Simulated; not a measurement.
# Structure of FeClO

FeClO, orthorhombic, space group Pmm2 (No. 25), a = 3.198 Å, b = 3.665 Å and c = 7.769 Å. Cell and atoms were relaxed with PBEsol with D3(BJ) dispersion.

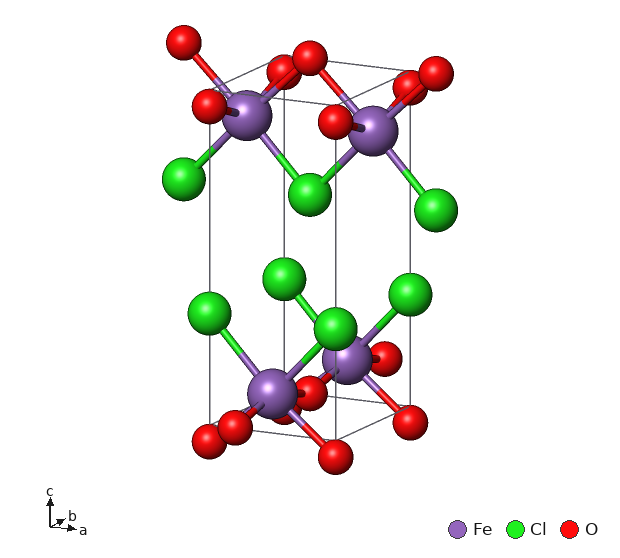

The frame is the conventional cell. Atoms beyond the cell are drawn where they complete the neighbours of those inside.

Around each Fe lie four O and two Cl, 1.87–2.32 Å away. Each Cl is bound to two Fe. Each O is bound to four Fe. The bonds drawn link the atoms into layers; none run from one layer to the next.

The conventional cell holds 2 formula units in 91.0 Å³, which makes a density of 3.91 g/cm³.

The run (cell relaxation, PBEsol+D3(BJ), spin-polarised, FeClO, 6 atoms, k-mesh 8×6×4, cutoff 420 eV) took 2.4 min on 8 threads of Arm Neoverse V2, shared host.
